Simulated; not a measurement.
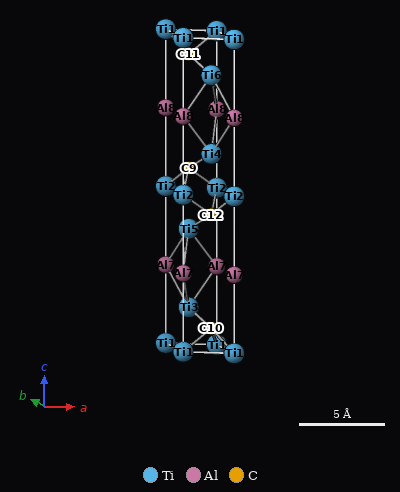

The structure as given in the input (ball-and-stick view of the cell of the calculation, seen slightly off an axis; atoms are numbered from 1 in the order of the input).

**Ti3AlC2: geometry relaxation (part 1 of 2)**

Ti3AlC2 (P6₃/mmc, 12 atoms in the cell), computed with DFT, PBE, plane waves, PAW, no spin polarisation.

The structure derives from an entry of the Crystallography Open Database. Figures and captions count atoms from 1; the log counts them from 0 in places.

Input file:
```yaml
crystal:
  lattice:
    - [3.0715741106, 0.0, 0.0]
    - [-1.5357870553, 2.6600612094, 0.0]
    - [0.0, 0.0, 18.9174161598]
  atoms:
    - { symbol: Ti, position: [0.0, 0.0, 0.0] }
    - { symbol: Ti, position: [0.0, 0.0, 0.5] }
    - { symbol: Ti, position: [0.3333333333, 0.6666666667, 0.1247795578] }
    - { symbol: Ti, position: [0.6666666667, 0.3333333333, 0.6247795578] }
    - { symbol: Ti, position: [0.3333333333, 0.6666666667, 0.3752204422] }
    - { symbol: Ti, position: [0.6666666667, 0.3333333333, 0.8752204422] }
    - { symbol: Al, position: [0.0, 0.0, 0.25] }
    - { symbol: Al, position: [0.0, 0.0, 0.75] }
    - { symbol: C, position: [0.3333333333, 0.6666666667, 0.5688656022] }
    - { symbol: C, position: [0.6666666667, 0.3333333333, 0.0688656022] }
    - { symbol: C, position: [0.3333333333, 0.6666666667, 0.9311343978] }
    - { symbol: C, position: [0.6666666667, 0.3333333333, 0.4311343978] }
basis:
  ecutwfc: 240.0
kpoints:
  mp_grid: { grid: [15, 15, 2] }
hamiltonian:
  xc: pbe
scf:
  occupations: { method: fermi_dirac, width: 0.15 }
output:
  forces: true
  stress: true
  eigenvalues: true
  write_density: true
  write_potential: true
  elf: true
  volumetric_format: npy
relax:
  adjacent_minimum: "off"
  f_tol: 0.01
  max_steps: 30
  cell: { stress_tol: 0.1, fix: [volume] }
```

Hardware: 1 thread of Intel Xeon @ 2.50GHz (Skylake/Cascade Lake), 192 GiB of memory available, shared host.

Launch command:
```bash
dft run input.yaml --threads 1 --pin off --max-ram 2560MiB --backend cpu --events-out ev --progress --plain --runs-dir out
```

Log:
```
Warning: basis.ecutwfc = 240 eV is below the records' recommended 420 eV, and the density's cutoff is lower with it unless basis.ecutrho_ratio is high enough to keep the records' density cutoff: compare with a run at a higher cutoff
band count auto-derived: 61 (N_el = 94.0; filled up to band 47; 59 by the electrons, moments and atoms)
Engine: dft, x86_64-unknown-linux-gnu
Pseudopotentials: kind: paw
Pseudopotential: Ti, paw, valence charge 12, recommended cutoff 420 eV (normal), Ti.paw
Pseudopotential: Al, paw, valence charge 3, recommended cutoff 420 eV (normal), Al.paw
Pseudopotential: C, paw, valence charge 4, recommended cutoff 420 eV (normal), C.paw
Functional definition: PBE
  parameter kappa = 0.804
  parameter beta = 0.06672455060314922
  exchange = pbe_x(kappa = kappa, mu = beta*pi^2/3)
  correlation = pbe_c(beta = beta)
Crystal: 12 atoms, lattice volume = 154.566 Å³
Basis set: ecut = 240 eV, 1271 PW (Γ), exchange–correlation on 32×32×192 points (8 copies of the dense FFT grid, shifted against one another)
Bands: 61, of which v1, the nominal top of the filled ones, is band 47 counted from 1 (46 counted from 0)
Symmetry: 24 space group operations
Space group: P63/mmc (ITA 194), of the structure as read, at distance tolerance 5.4e-5 Å
k-points: 54 of 450
Non-local potential: Ti, projectors of the file, l = 0: 3, l = 1: 2, l = 2: 3, l = 3: 1
Non-local potential: Al, projectors of the file, l = 0: 2, l = 1: 2, l = 2: 1
Non-local potential: C, projectors of the file, l = 0: 2, l = 1: 2, l = 2: 1
PAW form: soft (Blöchl's): semilocal exchange-correlation on the pseudo side does not see the compensation charge
PAW one-centre angular grid: Ti, 590 points (default); XC on 64 Gauss nodes
PAW one-centre angular grid: Al, 110 points (default); XC on 64 Gauss nodes
PAW one-centre angular grid: C, 110 points (default); XC on 64 Gauss nodes
Initial density: superposition of atomic densities (neutral atoms: chi_scale 0, normalization atom), corrected by the library's trained network
Initial wavefunctions: pseudopotential atomic-orbital guess
Functional: x = pbe(κ = 0.804, μ = 0.2195149727645171), c = pbe(β = 0.06672455060314922)
SCF iter   1: F=—  HF=-17075.183373 eV  |F-HF|=—  |Δ(HF+E_count)|=         —  Δρ=3.04e-2  dr2=6.70e-1  ethr=1.77e-3  ⟨swp⟩=5.3  Hψ=12952  notcnv=0
preconditioner: auto → Kerker (q_TF=auto, 2.511 Å⁻¹)  [metal: Δε(μ)=0.033 eV  Ē_g=6.172 eV  σ=0.150 eV  W_gap=0.06  n_scr=44 (ndim 8)  ℏωp=20.3 eV  f_vac=0.000  D(μ)=3.83/eV (n_scr^D=12)]
SCF iter   2: F=—  HF=-17074.776960 eV  |F-HF|=—  |Δ(HF+E_count)|=   4.06e-1  Δρ=1.22e-2  dr2=8.29e-2  ethr=7.13e-4  ⟨swp⟩=2.3  Hψ=6993  notcnv=0
SCF iter   3: F=—  HF=-17074.753450 eV  |F-HF|=—  |Δ(HF+E_count)|=   2.35e-2  Δρ=3.11e-3  dr2=1.10e-2  ethr=8.82e-5  ⟨swp⟩=2.0  Hψ=6588  notcnv=0
SCF iter   4: F=—  HF=-17074.753385 eV  |F-HF|=—  |Δ(HF+E_count)|=   6.42e-5  Δρ=7.00e-4  dr2=8.90e-4  ethr=1.17e-5  ⟨swp⟩=2.0  Hψ=4153  notcnv=0
SCF iter   5: F=—  HF=-17074.753316 eV  |F-HF|=—  |Δ(HF+E_count)|=   6.99e-5  Δρ=8.83e-5  dr2=1.87e-5  ethr=9.47e-7  ⟨swp⟩=2.0  Hψ=4428  notcnv=0
SCF iter   6: F=—  HF=-17074.752890 eV  |F-HF|=—  |Δ(HF+E_count)|=   4.25e-4  Δρ=2.88e-5  dr2=1.65e-6  ethr=1.99e-8  ⟨swp⟩=2.0  Hψ=4632  notcnv=0
SCF iter   7: F=-17074.752890 eV  HF=-17074.752890 eV  |F-HF|=4.37e-8  |Δ(HF+E_count)|=   2.70e-7  Δρ=5.70e-6  dr2=8.11e-8  ethr=1.06e-10  ⟨swp⟩=6.7  Hψ=18492  notcnv=0
SCF 1 converged in 7 iterations: F = -17074.752890 eV  dr2 = 8.11e-8
  greatest PAW one-centre occupation: 1.033 electrons in one spin orbital (limit 2), on the Ti atom at site 5 (counted from 0), in its partial waves of l = 1
relax step   1: F+E_penalty+E_count = -17074.75288973 eV  Δ(F+E_penalty+E_count) = +0.000e0 eV  max|allowed force component| = 2.948e-1 eV/Å  Δτ_max = 0.0000 Å  P = -5.160 GPa  Ω = 154.566 Å³  fix = [volume]  reactions: volume -5.160 GPa  (7 SCF iters, dr2 threshold 1.00e-7 eV, accepted)
Initial density: handed on by an earlier stage of this run
Initial wavefunctions: those handed on with the density
iter 1 solved again at ethr=2.17e-4 eV; its pass at ethr=3.10e-3 eV (dr2=2.04e-1 eV) is discarded
SCF iter   1: F=—  HF=-17074.766338 eV  |F-HF|=—  |Δ(HF+E_count)|=         —  Δρ=4.45e-3  dr2=2.04e-1  ethr=2.17e-4  ⟨swp⟩=1.1  Hψ=14825  notcnv=0
preconditioner: auto → Kerker (q_TF=auto, 2.511 Å⁻¹)  [metal: Δε(μ)=0.037 eV  Ē_g=6.054 eV  σ=0.150 eV  W_gap=0.06  n_scr=44 (ndim 8)  ℏωp=20.3 eV  f_vac=0.000  D(μ)=4.14/eV (n_scr^D=12)]
SCF iter   2: F=—  HF=-17074.756951 eV  |F-HF|=—  |Δ(HF+E_count)|=   9.39e-3  Δρ=2.39e-3  dr2=8.47e-2  ethr=2.17e-4  ⟨swp⟩=1.0  Hψ=3294  notcnv=0
SCF iter   3: F=—  HF=-17074.750139 eV  |F-HF|=—  |Δ(HF+E_count)|=   6.81e-3  Δρ=5.00e-4  dr2=2.91e-3  ethr=9.01e-5  ⟨swp⟩=1.4  Hψ=3319  notcnv=0
SCF iter   4: F=—  HF=-17074.749726 eV  |F-HF|=—  |Δ(HF+E_count)|=   4.13e-4  Δρ=2.24e-4  dr2=1.76e-4  ethr=3.10e-6  ⟨swp⟩=2.0  Hψ=3931  notcnv=0
SCF iter   5: F=—  HF=-17074.749089 eV  |F-HF|=—  |Δ(HF+E_count)|=   6.37e-4  Δρ=5.85e-5  dr2=5.51e-6  ethr=1.87e-7  ⟨swp⟩=2.0  Hψ=4489  notcnv=0
SCF iter   6: F=-17074.749089 eV  HF=-17074.749089 eV  |F-HF|=3.22e-8  |Δ(HF+E_count)|=   2.03e-7  Δρ=1.20e-5  dr2=2.06e-7  ethr=1.28e-9  ⟨swp⟩=11.5  Hψ=21524  notcnv=0
SCF 2 converged in 6 iterations: F = -17074.749089 eV  dr2 = 2.06e-7
  greatest PAW one-centre occupation: 1.034 electrons in one spin orbital (limit 2), on the Ti atom at site 4 (counted from 0), in its partial waves of l = 1
relax step   2: F+E_penalty+E_count = -17074.74908919 eV  Δ(F+E_penalty+E_count) = +3.801e-3 eV  max|allowed force component| = 9.882e-2 eV/Å  Δτ_max = 0.0230 Å  P = -4.075 GPa  Ω = 154.566 Å³  fix = [volume]  (6 SCF iters, dr2 threshold 1.20e-6 eV, rejected (line search))
iter 1 solved again at ethr=7.53e-5 eV; its pass at ethr=3.10e-3 eV (dr2=7.08e-2 eV) is discarded
SCF iter   1: F=—  HF=-17074.767600 eV  |F-HF|=—  |Δ(HF+E_count)|=         —  Δρ=2.56e-3  dr2=7.07e-2  ethr=7.53e-5  ⟨swp⟩=1.0  Hψ=14521  notcnv=0
preconditioner: auto → Kerker (q_TF=auto, 2.511 Å⁻¹)  [metal: Δε(μ)=0.059 eV  Ē_g=6.027 eV  σ=0.150 eV  W_gap=0.10  n_scr=44 (ndim 8)  ℏωp=20.3 eV  f_vac=0.000  D(μ)=4.03/eV (n_scr^D=12)]
SCF iter   2: F=—  HF=-17074.764472 eV  |F-HF|=—  |Δ(HF+E_count)|=   3.13e-3  Δρ=1.39e-3  dr2=2.90e-2  ethr=7.52e-5  ⟨swp⟩=1.0  Hψ=3294  notcnv=0
SCF iter   3: F=—  HF=-17074.762190 eV  |F-HF|=—  |Δ(HF+E_count)|=   2.28e-3  Δρ=2.97e-4  dr2=8.99e-4  ethr=3.09e-5  ⟨swp⟩=1.2  Hψ=3313  notcnv=0
SCF iter   4: F=—  HF=-17074.762054 eV  |F-HF|=—  |Δ(HF+E_count)|=   1.35e-4  Δρ=1.38e-4  dr2=6.98e-5  ethr=9.56e-7  ⟨swp⟩=2.0  Hψ=4020  notcnv=0
SCF iter   5: F=—  HF=-17074.761590 eV  |F-HF|=—  |Δ(HF+E_count)|=   4.64e-4  Δρ=3.46e-5  dr2=4.77e-6  ethr=7.43e-8  ⟨swp⟩=2.0  Hψ=4428  notcnv=0
SCF iter   6: F=—  HF=-17074.761588 eV  |F-HF|=—  |Δ(HF+E_count)|=   1.58e-6  Δρ=6.90e-6  dr2=9.70e-8  ethr=5.07e-9  ⟨swp⟩=2.0  Hψ=4211  notcnv=0
SCF iter   7: F=—  HF=-17074.761588 eV  |F-HF|=—  |Δ(HF+E_count)|=   2.45e-9  Δρ=2.03e-6  dr2=9.70e-9  ethr=1.03e-10  ⟨swp⟩=2.4  Hψ=4976  notcnv=0
SCF iter   8: F=-17074.761588 eV  HF=-17074.761588 eV  |F-HF|=2.51e-10  |Δ(HF+E_count)|=  8.33e-10  Δρ=5.25e-7  dr2=4.63e-10  ethr=1.00e-12  ⟨swp⟩=5.9  Hψ=16590  notcnv=0
the search or the solves at the SCF's close seem to have found levels that the self-consistency loop had missed (the run counts 1). By its estimate they hold 4.71e-11 electrons. The energies and the density leave them out; if the run goes on with those levels, later outputs use occupations computed again with them
SCF 3 converged in 8 iterations: F = -17074.761588 eV  dr2 = 4.63e-10
relax step   3: F+E_penalty+E_count = -17074.76158842 eV  Δ(F+E_penalty+E_count) = -8.699e-3 eV  max|allowed force component| = 1.030e-1 eV/Å  Δτ_max = 0.0112 Å  P = -4.559 GPa  Ω = 154.566 Å³  energy of the carried Pulay correction = -9.027e-15 eV  fix = [volume]  reactions: volume -4.559 GPa  (8 SCF iters, accepted)
iter 1 solved again at ethr=7.10e-6 eV; its pass at ethr=3.10e-3 eV (dr2=6.67e-3 eV) is discarded
SCF iter   1: F=—  HF=-17074.763759 eV  |F-HF|=—  |Δ(HF+E_count)|=         —  Δρ=8.31e-4  dr2=6.50e-3  ethr=7.10e-6  ⟨swp⟩=1.0  Hψ=11749  notcnv=0
preconditioner: auto → Kerker (q_TF=auto, 2.511 Å⁻¹)  [metal: Δε(μ)=0.013 eV  Ē_g=6.037 eV  σ=0.150 eV  W_gap=0.02  n_scr=44 (ndim 8)  ℏωp=20.3 eV  f_vac=0.000  D(μ)=4.08/eV (n_scr^D=12)]
SCF iter   2: F=—  HF=-17074.763385 eV  |F-HF|=—  |Δ(HF+E_count)|=   3.74e-4  Δρ=4.75e-4  dr2=3.04e-3  ethr=6.91e-6  ⟨swp⟩=1.0  Hψ=3294  notcnv=0
SCF iter   3: F=—  HF=-17074.763079 eV  |F-HF|=—  |Δ(HF+E_count)|=   3.06e-4  Δρ=1.02e-4  dr2=7.75e-5  ethr=3.24e-6  ⟨swp⟩=1.7  Hψ=3483  notcnv=0
SCF iter   4: F=—  HF=-17074.762581 eV  |F-HF|=—  |Δ(HF+E_count)|=   4.98e-4  Δρ=2.66e-5  dr2=2.07e-6  ethr=8.24e-8  ⟨swp⟩=2.0  Hψ=4421  notcnv=0
iter 5 did not close the SCF: its close was put off for the readings that it lacked (scf_convergence_deferred on its scf_iter line)
SCF iter   5: F=-17074.762581 eV  HF=-17074.762581 eV  |F-HF|=1.42e-7  |Δ(HF+E_count)|=   1.54e-7  Δρ=1.10e-5  dr2=2.19e-7  ethr=2.20e-9  ⟨swp⟩=2.0  Hψ=4498  notcnv=0
SCF iter   6: F=-17074.762581 eV  HF=-17074.762581 eV  |F-HF|=7.79e-9  |Δ(HF+E_count)|=   2.91e-8  Δρ=2.53e-6  dr2=1.54e-8  ethr=2.33e-10  ⟨swp⟩=6.5  Hψ=18317  notcnv=0
SCF 4 converged in 6 iterations: F = -17074.762581 eV  dr2 = 1.54e-8
relax step   4: F+E_penalty+E_count = -17074.76258096 eV  Δ(F+E_penalty+E_count) = -9.925e-4 eV  max|allowed force component| = 4.274e-2 eV/Å  Δτ_max = 0.0044 Å  P = -4.299 GPa  Ω = 154.566 Å³  energy of the carried Pulay correction = +1.805e-14 eV  fix = [volume]  reactions: volume -4.299 GPa  (6 SCF iters, dr2 threshold 6.63e-7 eV, accepted)
iter 1 solved again at ethr=7.67e-7 eV; its pass at ethr=3.10e-3 eV (dr2=7.21e-4 eV) is discarded
SCF iter   1: F=—  HF=-17074.763476 eV  |F-HF|=—  |Δ(HF+E_count)|=         —  Δρ=4.10e-4  dr2=7.21e-4  ethr=7.67e-7  ⟨swp⟩=1.0  Hψ=11757  notcnv=0
preconditioner: auto → Kerker (q_TF=auto, 2.511 Å⁻¹)  [metal: Δε(μ)=0.014 eV  Ē_g=6.038 eV  σ=0.150 eV  W_gap=0.02  n_scr=44 (ndim 8)  ℏωp=20.3 eV  f_vac=0.000  D(μ)=4.06/eV (n_scr^D=12)]
SCF iter   2: F=—  HF=-17074.763442 eV  |F-HF|=—  |Δ(HF+E_count)|=   3.42e-5  Δρ=2.11e-4  dr2=2.21e-4  ethr=7.67e-7  ⟨swp⟩=1.0  Hψ=3294  notcnv=0
SCF iter   3: F=—  HF=-17074.763420 eV  |F-HF|=—  |Δ(HF+E_count)|=   2.16e-5  Δρ=2.97e-5  dr2=2.80e-6  ethr=2.35e-7  ⟨swp⟩=2.0  Hψ=3610  notcnv=0
SCF iter   4: F=—  HF=-17074.762920 eV  |F-HF|=—  |Δ(HF+E_count)|=   5.00e-4  Δρ=1.21e-5  dr2=2.10e-7  ethr=2.98e-9  ⟨swp⟩=2.0  Hψ=5878  notcnv=0
iter 5 did not close the SCF: its close was put off for the readings that it lacked (scf_convergence_deferred on its scf_iter line)
SCF iter   5: F=-17074.762920 eV  HF=-17074.762920 eV  |F-HF|=2.43e-8  |Δ(HF+E_count)|=   2.73e-8  Δρ=3.26e-6  dr2=3.84e-8  ethr=2.23e-10  ⟨swp⟩=2.0  Hψ=4401  notcnv=0
SCF iter   6: F=-17074.762920 eV  HF=-17074.762920 eV  |F-HF|=8.66e-10  |Δ(HF+E_count)|=   5.27e-9  Δρ=8.55e-7  dr2=1.68e-9  ethr=4.09e-11  ⟨swp⟩=5.5  Hψ=16245  notcnv=0
SCF 5 converged in 6 iterations: F = -17074.762920 eV  dr2 = 1.68e-9
relax step   5: F+E_penalty+E_count = -17074.76291980 eV  Δ(F+E_penalty+E_count) = -3.388e-4 eV  max|allowed force component| = 3.177e-4 eV/Å  Δτ_max = 0.0036 Å  P = -4.265 GPa  Ω = 154.566 Å³  energy of the carried Pulay correction = +1.119e-12 eV  fix = [volume]  reactions: volume -4.265 GPa  (6 SCF iters, dr2 threshold 1.14e-7 eV, accepted)
Initial wavefunctions: pseudopotential atomic-orbital guess (no wavefunctions were taken with the density)
iter 1 solved again at ethr=7.19e-8 eV; its pass at ethr=3.10e-3 eV (dr2=6.76e-5 eV) is discarded
SCF iter   1: F=—  HF=-17074.773248 eV  |F-HF|=—  |Δ(HF+E_count)|=         —  Δρ=4.26e-5  dr2=1.40e-6  ethr=7.19e-8  ⟨swp⟩=3.1  Hψ=19875  notcnv=0
preconditioner: auto → Kerker (q_TF=auto, 2.511 Å⁻¹)  [metal: Δε(μ)=0.001 eV  Ē_g=6.038 eV  σ=0.150 eV  W_gap=0.00  n_scr=44 (ndim 8)  ℏωp=20.3 eV  f_vac=0.000  D(μ)=4.06/eV (n_scr^D=12)]
SCF iter   2: F=—  HF=-17074.772758 eV  |F-HF|=—  |Δ(HF+E_count)|=   4.90e-4  Δρ=1.85e-5  dr2=1.60e-7  ethr=1.48e-9  ⟨swp⟩=2.2  Hψ=6030  notcnv=0
SCF iter   3: F=—  HF=-17074.772758 eV  |F-HF|=—  |Δ(HF+E_count)|=   6.91e-8  Δρ=7.66e-6  dr2=4.48e-8  ethr=1.70e-10  ⟨swp⟩=2.9  Hψ=5762  notcnv=0
SCF iter   4: F=—  HF=-17074.772758 eV  |F-HF|=—  |Δ(HF+E_count)|=   1.34e-8  Δρ=1.98e-6  dr2=6.86e-9  ethr=4.77e-11  ⟨swp⟩=1.9  Hψ=3975  notcnv=0
SCF iter   5: F=—  HF=-17074.772758 eV  |F-HF|=—  |Δ(HF+E_count)|=  1.42e-10  Δρ=5.85e-7  dr2=1.45e-9  ethr=7.30e-12  ⟨swp⟩=1.7  Hψ=3775  notcnv=0
SCF iter   6: F=-17074.772758 eV  HF=-17074.772758 eV  |F-HF|=1.53e-10  |Δ(HF+E_count)|=  1.46e-10  Δρ=2.00e-7  dr2=1.95e-10  ethr=1.00e-12  ⟨swp⟩=6.5  Hψ=13369  notcnv=0
SCF 6 converged in 6 iterations: F = -17074.772758 eV  dr2 = 1.95e-10
  greatest PAW one-centre occupation: 1.033 electrons in one spin orbital (limit 2), on the Ti atom at site 4 (counted from 0), in its partial waves of l = 1
relax step   6: F+E_penalty+E_count = -17074.77275809 eV  Δ(F+E_penalty+E_count) = -9.838e-3 eV  max|allowed force component| = 1.103e-3 eV/Å  Δτ_max = 0.0000 Å  P = -4.490 GPa  Ω = 154.566 Å³  fix = [volume]  reactions: volume -4.490 GPa  stress off target by 9.01e-2 GPa on what of the cell is left free  SCF on the basis re-selected at this cell (its energy is not comparable with the rows above)  (6 SCF iters)
```

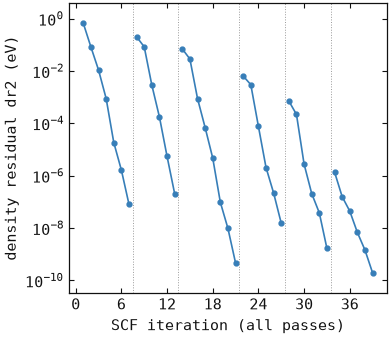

Convergence of the self-consistent field: density residual dr2 against the SCF iteration. The dotted lines part the SCF passes of the relaxation: geometry steps, rejected trials and re-solves on a re-selected basis. The 6 passes take 6 to 8 iterations each, 39 in all.

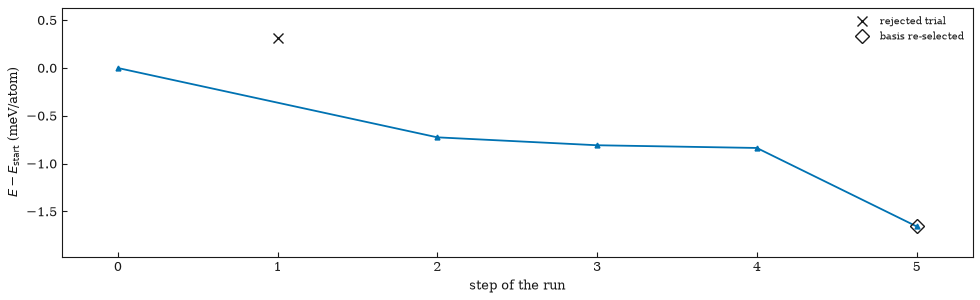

Progress of the relaxation, step by step (the first geometry is step 0 here and step 1 in the log).

Timing: the PBE fixed-volume relaxation behind this (12 atoms in its input) needed 1.7 min of wall time on one thread of Intel Xeon Platinum 8259CL (Skylake/Cascade Lake). The machine was shared, and the program was a development build.
